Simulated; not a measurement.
**C₃H₃ClZn: molecular dynamics**

C₃H₃ClZn, computed with RKS BLYP-d4/def2-SVP.

The geometry comes from this level: PBE0-D4/def2-TZVP. Figures and captions count atoms from 1; the log counts them from 0 in places.

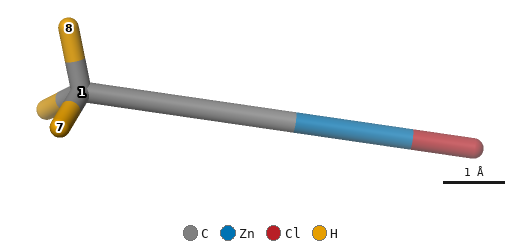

**Figure 1.** The input geometry (stick view, seen at a tilt; atoms are numbered from 1 in the order of the input). Sticks mark near contacts. Bond lengths as drawn: Cl–Zn 2.09 Å, C–C 1.21 to 1.45 Å, C–H 1.09 Å and C–Zn 1.85 Å.

## Input
```yaml
crystal:
  periodic: [false, false, false]
  atoms:
    - {symbol: C, position_ang: [0.281970, -1.362919, 1.071621]}
    - {symbol: C, position_ang: [0.049424, -0.239350, 0.188216]}
    - {symbol: C, position_ang: [-0.144763, 0.700990, -0.551028]}
    - {symbol: Zn, position_ang: [-0.442052, 2.136443, -1.680057]}
    - {symbol: Cl, position_ang: [-0.778003, 3.758698, -2.955644]}
    - {symbol: H, position_ang: [-0.226827, -1.217575, 2.027749]}
    - {symbol: H, position_ang: [-0.089034, -2.290138, 0.627908]}
    - {symbol: H, position_ang: [1.349284, -1.486148, 1.271225]}
basis:
  gaussian: {orbitals: def2-SVP}
hamiltonian: {xc: {name: BLYP}, dispersion: d4}
md: {timestep: 2 fs, n_steps: 20, ensemble: nvt_langevin, temperature: 1500, initial_velocities: maxwell_boltzmann, friction: 0.01, seed: 856}
```

Run on 4 threads of Arm Neoverse V2, 23 GiB of memory available, shared host.

Run as:
```bash
dft run in.yaml --threads 4 --pin off --events-out ev --progress --plain --max-ram 10444MiB
```

## What the program printed
```
Functional definition: BLYP
  name "BLYP"
  cite "Becke, Phys. Rev. A 38, 3098 (1988) doi:10.1103/PhysRevA.38.3098"
  cite "Lee, Yang & Parr, Phys. Rev. B 37, 785 (1988) doi:10.1103/PhysRevB.37.785"
  parameter beta = 0.0042
  parameter a = 0.04918
  parameter b = 0.132
  parameter c = 0.2533
  parameter d = 0.349
  exchange = b88_x(beta = beta)
  correlation = lyp_c(a = a, b = b, c = c, d = d)
1201 factors; their error is unknown
mean field evaluation 1: about -64072.7855 eV, gradient 9.2e1 eV
mean field evaluation 2: about -63944.4585 eV, gradient 2.1e2 eV
mean field evaluation 4: about -64086.4513 eV, gradient 3.5e1 eV
mean field evaluation 8: about -64089.6375 eV, gradient 4.0e-1 eV
mean field evaluation 16: about -64089.5809 eV, gradient 1.3e-3 eV
mean field -64089.58091335 eV, -2355.2486570873 hartree, gradient 4.5e-5 eV, S^2 0.000000; 0 other end points of the search recorded, 0 dependent functions left out
the calculation of the forces begins
reference -64089.58127291 eV, -2355.2486703011 hartree; 34, 34 occupied and 72, 72 virtual orbitals, 1201 factors
md step     0: t =     0.00 fs  T =  1312.5 K  F+E_penalty+E_count = -64089.91357188 eV  E_kin = 1.357230 eV  (32 SCF iters)
these checks for a lower state are left out or cut short: starts, cluster_reference, orbital_swaps, neighbouring_geometries, increment
1201 factors; their error is unknown
mean field -64089.39023456 eV, -2355.2416497710 hartree, gradient 1.1e-5 eV, S^2 0.000000; 0 other end points of the search recorded, 0 dependent functions left out
[... from here on the field's lines of each further geometry are left out, up to the last ...]
md step     1: t =     2.00 fs  T =  1172.6 K  F+E_penalty+E_count = -64089.72332738 eV  E_kin = 1.212595 eV  (32 SCF iters, 9 dispersion substeps)
md step     2: t =     4.00 fs  T =  1156.7 K  F+E_penalty+E_count = -64089.55794004 eV  E_kin = 1.196156 eV  (33 SCF iters, 9 dispersion substeps)
md step     3: t =     6.00 fs  T =  1168.7 K  F+E_penalty+E_count = -64089.59992905 eV  E_kin = 1.208540 eV  (33 SCF iters, 9 dispersion substeps)
md step     4: t =     8.00 fs  T =  1114.3 K  F+E_penalty+E_count = -64089.63012945 eV  E_kin = 1.152228 eV  (32 SCF iters, 9 dispersion substeps)
md step     5: t =    10.00 fs  T =  1063.1 K  F+E_penalty+E_count = -64089.59067508 eV  E_kin = 1.099286 eV  (33 SCF iters, 9 dispersion substeps)
md step     6: t =    12.00 fs  T =  1073.9 K  F+E_penalty+E_count = -64089.74727875 eV  E_kin = 1.110460 eV  (32 SCF iters, 9 dispersion substeps)
md step     7: t =    14.00 fs  T =  1231.4 K  F+E_penalty+E_count = -64089.71453447 eV  E_kin = 1.273354 eV  (33 SCF iters, 9 dispersion substeps)
md step     8: t =    16.00 fs  T =  1101.9 K  F+E_penalty+E_count = -64089.52606486 eV  E_kin = 1.139427 eV  (33 SCF iters, 9 dispersion substeps)
md step     9: t =    18.00 fs  T =  1037.0 K  F+E_penalty+E_count = -64089.59868158 eV  E_kin = 1.072360 eV  (32 SCF iters, 9 dispersion substeps)
md step    10: t =    20.00 fs  T =   859.8 K  F+E_penalty+E_count = -64089.40510825 eV  E_kin = 0.889143 eV  (33 SCF iters, 9 dispersion substeps)
md step    11: t =    22.00 fs  T =   827.0 K  F+E_penalty+E_count = -64089.33709956 eV  E_kin = 0.855141 eV  (34 SCF iters, 9 dispersion substeps)
md step    12: t =    24.00 fs  T =  1012.3 K  F+E_penalty+E_count = -64089.43038049 eV  E_kin = 1.046769 eV  (33 SCF iters, 9 dispersion substeps)
md step    13: t =    26.00 fs  T =   750.7 K  F+E_penalty+E_count = -64089.09479818 eV  E_kin = 0.776295 eV  (33 SCF iters, 9 dispersion substeps)
md step    14: t =    28.00 fs  T =   882.1 K  F+E_penalty+E_count = -64089.17483887 eV  E_kin = 0.912123 eV  (31 SCF iters, 9 dispersion substeps)
md step    15: t =    30.00 fs  T =  1211.3 K  F+E_penalty+E_count = -64089.49075076 eV  E_kin = 1.252632 eV  (32 SCF iters, 9 dispersion substeps)
md step    16: t =    32.00 fs  T =   890.0 K  F+E_penalty+E_count = -64088.94540199 eV  E_kin = 0.920323 eV  (31 SCF iters, 9 dispersion substeps)
md step    17: t =    34.00 fs  T =  1214.1 K  F+E_penalty+E_count = -64089.48718110 eV  E_kin = 1.255494 eV  (31 SCF iters, 9 dispersion substeps)
md step    18: t =    36.00 fs  T =  1124.6 K  F+E_penalty+E_count = -64089.29373248 eV  E_kin = 1.162898 eV  (31 SCF iters, 9 dispersion substeps)
md step    19: t =    38.00 fs  T =   996.4 K  F+E_penalty+E_count = -64089.05154228 eV  E_kin = 1.030398 eV  (33 SCF iters, 9 dispersion substeps)
the calculation of the forces begins
reference -64088.85811178 eV, -2355.2220946196 hartree; 34, 34 occupied and 72, 72 virtual orbitals, 1201 factors
1201 factors; their error is unknown
mean field evaluation 192: about -64088.9142 eV, gradient 1.2e-1 eV
mean field -64088.85774773 eV, -2355.2220812409 hartree, gradient 1.4e-5 eV, S^2 0.000000; 1 other end points of the search recorded, 0 dependent functions left out
the calculation of the forces begins
reference -64088.85811178 eV, -2355.2220946196 hartree; 34, 34 occupied and 72, 72 virtual orbitals, 1201 factors
md step    20: t =    40.00 fs  T =  1230.7 K  F+E_penalty+E_count = -64089.17580403 eV  E_kin = 1.272640 eV  (32 SCF iters, 9 dispersion substeps)
```

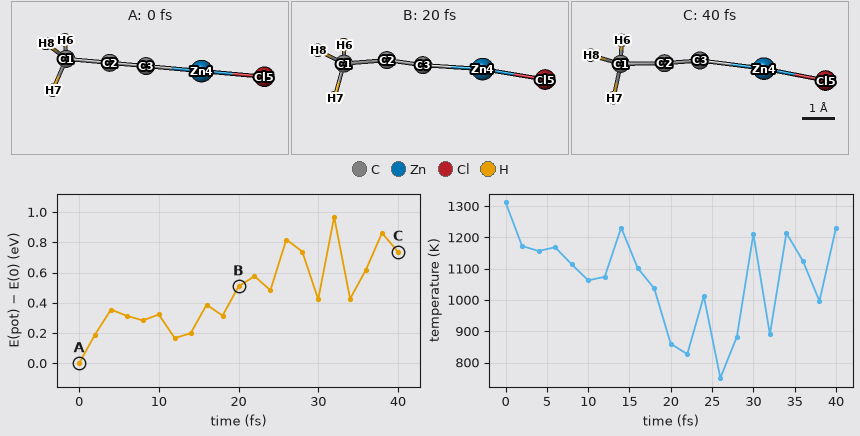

**Figure 2.** Frames of the molecular dynamics (ball-and-stick, seen at a tilt) above the curves, on which the letters mark them. The trajectory kept here has 21 frames over 40 fs. The temperature starts at 1312 K, ranges from 751 to 1312 K and averages 1000 K over the second half. The potential energy ends 0.738 eV above its first value. After an unweighted best fit of the last frame on the first, the root-mean-square displacement is 0.22 Å.

```
Total energy: -64089.17616809 eV, -2355.2337829733 hartree
Atom 0 at    -0.222399    -1.398692     1.343283 Å, force    -3.191573    -0.755163     1.361244 eV/Å
Atom 1 at    -0.164931    -0.224328     0.448514 Å, force     0.709304    -1.784502     1.327593 eV/Å
Atom 2 at    -0.056690     0.775678    -0.241982 Å, force    -0.508323     2.765914    -2.411107 eV/Å
Atom 3 at    -0.354939     2.282779    -1.640019 Å, force     0.547651    -1.833962     1.620401 eV/Å
Atom 4 at    -0.385807     3.701779    -3.207360 Å, force    -0.074438     0.111294    -0.045527 eV/Å
Atom 5 at    -0.974728    -1.078821     2.288175 Å, force     1.797697    -0.803009    -1.905756 eV/Å
Atom 6 at    -0.845394    -2.273176     0.831168 Å, force     1.059772     1.361081     0.704880 eV/Å
Atom 7 at     0.682851    -1.909803     1.807679 Å, force    -0.340089     0.938348    -0.651728 eV/Å
Dipole moment:    -0.122570    -0.267834     0.267871 e Å
```

## Trajectory as extended XYZ (Å, eV, eV/Å), 12 of the 21 frames kept, from step=0 to step=20
```
8
Properties=species:S:1:pos:R:3:forces:R:3 step=0 time_fs=0.0 energy=-64089.91357 temperature=1312.5
C     0.2820   -1.3629    1.0716   -0.0366   0.1756  -0.1377
C     0.0494   -0.2394    0.1882    0.2290  -1.1071   0.8692
C    -0.1448    0.7010   -0.5510   -0.2913   1.4073  -1.1067
Zn   -0.4421    2.1364   -1.6801    0.0455  -0.2196   0.1730
Cl   -0.7780    3.7587   -2.9556   -0.0794   0.3832  -0.3015
H    -0.2268   -1.2176    2.0277   -0.2477   0.0144   0.5349
H    -0.0890   -2.2901    0.6279   -0.1768  -0.5312  -0.1798
H     1.3493   -1.4861    1.2712    0.5571  -0.1227   0.1485
8
Properties=species:S:1:pos:R:3:forces:R:3 step=2 time_fs=4.0 energy=-64089.55794 temperature=1156.7
C     0.2152   -1.3675    1.0457   -2.4371  -0.3138   2.4619
C     0.0363   -0.2164    0.2141    0.9123  -3.5680   2.4798
C    -0.0991    0.6858   -0.5375   -0.7856   4.5237  -3.5369
Zn   -0.4342    2.1472   -1.6684    0.1795  -0.5591   0.4046
Cl   -0.7492    3.7410   -2.9890   -0.0862   0.3512  -0.2681
H    -0.4863   -1.1778    2.0122    1.6184  -0.3000  -1.2746
H    -0.3602   -2.2446    0.6326    0.9181   0.0739  -0.0897
H     1.2614   -1.5613    1.3774   -0.3195  -0.2079  -0.1770
8
Properties=species:S:1:pos:R:3:forces:R:3 step=4 time_fs=8.0 energy=-64089.63013 temperature=1114.3
C     0.1290   -1.3809    1.0522   -1.7007  -1.0152   2.1319
C     0.0372   -0.2254    0.2629    0.2269   2.2313  -2.8619
C    -0.0589    0.7098   -0.5577    0.0128  -0.8551   1.0728
Zn   -0.4203    2.1551   -1.6606    0.1281  -0.1048   0.0345
Cl   -0.7165    3.7261   -3.0316   -0.0720   0.2079  -0.1396
H    -0.5762   -1.1562    1.8969    0.5690  -0.0085   0.5801
H    -0.4909   -2.2323    0.6827    0.8274  -0.2501  -0.6109
H     1.1172   -1.6384    1.4776    0.0085  -0.2055  -0.2069
8
Properties=species:S:1:pos:R:3:forces:R:3 step=5 time_fs=10.0 energy=-64089.59067 temperature=1063.1
C     0.0811   -1.3946    1.0687   -0.5438  -0.9721   0.2030
C     0.0355   -0.2238    0.2779    0.3244   2.2634  -3.1048
C    -0.0420    0.7082   -0.5599    0.0136  -1.2742   1.5165
Zn   -0.4149    2.1595   -1.6571    0.1571  -0.1153   0.0159
Cl   -0.6982    3.7179   -3.0497   -0.0730   0.1760  -0.1022
H    -0.5745   -1.1695    1.8598   -1.1462   0.4467   2.2959
H    -0.4935   -2.2541    0.6794    0.4581  -0.3378  -0.7524
H     1.0156   -1.6926    1.5352    0.8099  -0.1866  -0.0719
8
Properties=species:S:1:pos:R:3:forces:R:3 step=7 time_fs=14.0 energy=-64089.71453 temperature=1231.4
C    -0.0145   -1.4209    1.1074   -0.6170  -0.0339   2.5656
C     0.0382   -0.2069    0.2899    0.2361  -1.2964   0.0398
C    -0.0147    0.6855   -0.5514   -0.2197   0.9523  -0.3477
Zn   -0.4065    2.1686   -1.6477    0.3016  -0.4241   0.1459
Cl   -0.6562    3.7058   -3.0769   -0.0810   0.1325  -0.0350
H    -0.6770   -1.1699    2.0539    0.6263  -0.5136  -1.4186
H    -0.4582   -2.3267    0.6142    0.0536   0.5426  -0.0482
H     0.9218   -1.7955    1.6461   -0.3000   0.6406  -0.9019
8
Properties=species:S:1:pos:R:3:forces:R:3 step=9 time_fs=18.0 energy=-64089.59868 temperature=1037.0
C    -0.1094   -1.4556    1.1704    0.5499   1.6529   0.8915
C     0.0569   -0.2024    0.3033   -0.4019  -2.7635   1.6559
C     0.0037    0.6799   -0.5398   -0.2507   1.5510  -0.9045
Zn   -0.4006    2.1803   -1.6427    0.4116  -0.5754   0.1817
Cl   -0.6095    3.7027   -3.1081   -0.0855   0.0425   0.0690
H    -0.7045   -1.2089    2.1424    0.0560  -0.4961  -1.6383
H    -0.4202   -2.3285    0.5646   -0.6964   0.1798   0.1283
H     0.8207   -1.8306    1.6556    0.4171   0.4089  -0.3837
8
Properties=species:S:1:pos:R:3:forces:R:3 step=11 time_fs=22.0 energy=-64089.33710 temperature=827.0
C    -0.1741   -1.4823    1.2407    3.6318   1.3525  -4.6407
C     0.0716   -0.2107    0.3468   -1.0688  -0.5773  -0.1223
C     0.0180    0.6978   -0.5203   -0.1216  -0.6622   1.1129
Zn   -0.3964    2.2006   -1.6409    0.5059  -0.7864   0.3594
Cl   -0.5698    3.6973   -3.1310   -0.1075   0.0935   0.0248
H    -0.7173   -1.2773    2.0655   -2.9006   0.7099   2.9373
H    -0.4434   -2.3125    0.5723   -0.8191  -0.0870   0.0968
H     0.7771   -1.8251    1.6452    0.8798  -0.0430   0.2317
8
Properties=species:S:1:pos:R:3:forces:R:3 step=13 time_fs=26.0 energy=-64089.09480 temperature=750.7
C    -0.2002   -1.4841    1.2673    0.9045   1.6748   1.4994
C     0.0641   -0.2135    0.3907   -1.3535  -0.0770  -0.5318
C     0.0316    0.7080   -0.4779   -0.2289  -0.8738   1.3025
Zn   -0.3885    2.2230   -1.6432    0.6343  -1.2766   0.8119
Cl   -0.5313    3.6854   -3.1498   -0.1291   0.2444  -0.1330
H    -0.9759   -1.2950    2.2852    2.0181  -0.3819  -2.8805
H    -0.5605   -2.3113    0.6133   -0.2369   0.2458   0.2536
H     0.8432   -1.8369    1.6773   -1.6085   0.4441  -0.3221
8
Properties=species:S:1:pos:R:3:forces:R:3 step=15 time_fs=30.0 energy=-64089.49075 temperature=1211.3
C    -0.2114   -1.4619    1.3084   -1.2278   0.9704  -1.5537
C     0.0225   -0.2207    0.4288   -1.0651   0.5424  -0.7145
C     0.0341    0.7205   -0.4158   -0.4351  -0.5556   0.8382
Zn   -0.3821    2.2445   -1.6474    0.7245  -1.7453   1.2952
Cl   -0.4890    3.6803   -3.1679   -0.1340   0.3579  -0.2674
H    -0.9527   -1.3331    2.1645    0.7650   0.3865  -0.5784
H    -0.7121   -2.2721    0.6614    0.8353   0.6593   0.5505
H     0.7556   -1.7763    1.6817    0.5372  -0.6155   0.4301
8
Properties=species:S:1:pos:R:3:forces:R:3 step=16 time_fs=32.0 energy=-64088.94540 temperature=890.0
C    -0.2229   -1.4496    1.3304    3.7077   0.4524  -7.4029
C    -0.0087   -0.2235    0.4453   -0.8231   0.7530  -0.6783
C     0.0240    0.7287   -0.3812   -0.5019  -0.3392   0.5123
Zn   -0.3773    2.2536   -1.6476    0.7218  -1.8666   1.4460
Cl   -0.4682    3.6822   -3.1758   -0.1256   0.3550  -0.2738
H    -0.8503   -1.3456    2.0392   -4.8387   1.6865   6.1123
H    -0.7678   -2.2140    0.7194    0.7833  -0.1702  -0.1567
H     0.7280   -1.7641    1.7007    1.0766  -0.8709   0.4412
8
Properties=species:S:1:pos:R:3:forces:R:3 step=18 time_fs=36.0 energy=-64089.29373 temperature=1124.6
C    -0.2140   -1.4259    1.3255   -1.4788   1.4003   2.2594
C    -0.0845   -0.2257    0.4576    0.0526  -0.0419   0.1175
C    -0.0131    0.7476   -0.3108   -0.5758   1.0138  -0.8676
Zn   -0.3677    2.2708   -1.6452    0.6481  -1.9375   1.6027
Cl   -0.4264    3.6894   -3.1936   -0.0983   0.2650  -0.1956
H    -1.0202   -1.2199    2.2621    2.0902  -0.0717  -1.7793
H    -0.8257   -2.1616    0.8101    0.1960  -0.9133  -0.5836
H     0.7489   -1.8337    1.7784   -0.8339   0.2853  -0.5536
8
Properties=species:S:1:pos:R:3:forces:R:3 step=20 time_fs=40.0 energy=-64089.17580 temperature=1230.7
C    -0.2224   -1.3987    1.3433   -3.1916  -0.7552   1.3612
C    -0.1649   -0.2243    0.4485    0.7093  -1.7845   1.3276
C    -0.0567    0.7757   -0.2420   -0.5083   2.7659  -2.4111
Zn   -0.3549    2.2828   -1.6400    0.5477  -1.8340   1.6204
Cl   -0.3858    3.7018   -3.2074   -0.0744   0.1113  -0.0455
H    -0.9747   -1.0788    2.2882    1.7977  -0.8030  -1.9058
H    -0.8454   -2.2732    0.8312    1.0598   1.3611   0.7049
H     0.6829   -1.9098    1.8077   -0.3401   0.9383  -0.6517
```

## Summary

```csv
quantity,value
outcome,finished
mean temperature over the second half,1000 K
trajectory,"20 steps, 40 fs"
ensemble,nvt_langevin
temperature in the input,1500 K
time step,2 fs
potential energy (last step),−64089.1762 eV
mean-field energy (last step),−64088.8581 eV
dispersion energy (last step),−0.3181 eV
SCF solution under orbital rotations (last step),stable
largest force (length of the vector) (last step),3.704 eV/Å
dipole moment (last step),1.91 D
wall time,24 s (CPU time 90 s)
peak memory,0.16 GiB
```

So short a trajectory is not equilibrated. The logged temperature at the start can lie below the typed one, since it is counted over all degrees of freedom. The temperature stays far from the 1500 K of the thermostat over the second half: the run isn't equilibrated.
